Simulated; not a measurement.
# Phonon branches of RaF₂

RaF₂, cubic, space group Fm3̄m (No. 225), with a = 6.368 Å. The plot shows phonons computed with PBEsol by density-functional perturbation theory on 4 × 4 × 4 wavevectors (a plane-wave cutoff of 540 eV and 8 × 8 × 8 k-points). The density of states is smoothed a little.

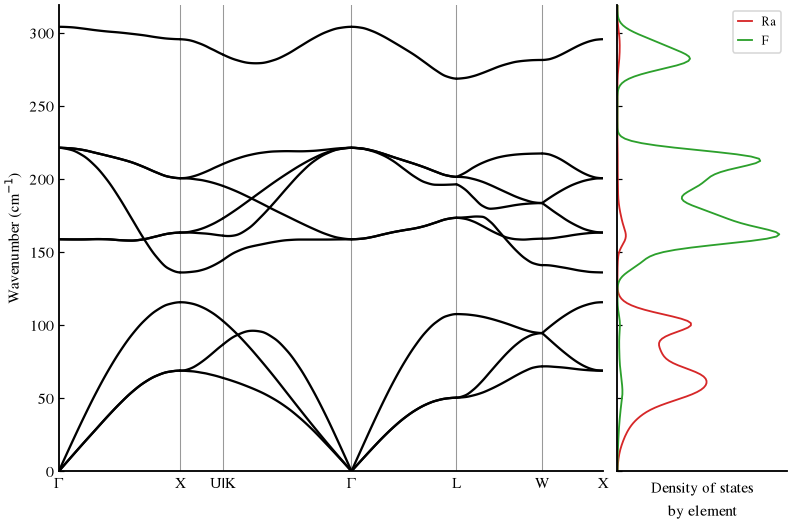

**Which of the acoustic branches coincide along a line from Γ?** Along Γ–X, for example, the two lowest branches coincide: they are the transverse acoustic pair, which reaches 68.8 cm⁻¹ at X.

**What is the widest gap in the spectrum on these lines?** It runs from 221 to 269 cm⁻¹, with eight branches below it.

**What is the highest frequency on the path, in cm⁻¹ and in meV?** 304 cm⁻¹, which is 37.7 meV.

**How many atoms does the primitive cell hold, judging by the number of branches?** Three: there are 9 branches, three for each atom.

F takes the larger part on both sides of the gap: about 65 % under it and about 95 % over it. The LO–TO splitting is included. It puts the highest mode at Γ, approached from X, at 304 cm⁻¹; without it all modes there would lie at 221 cm⁻¹ or below.

Run time: 83 s on 8 threads of Intel Xeon 6975P-C (Granite Rapids), shared host (DFPT phonons, PBEsol, RaF2, 3 atoms, k-mesh 8×8×8, cutoff 540 eV, q-mesh 4×4×4).
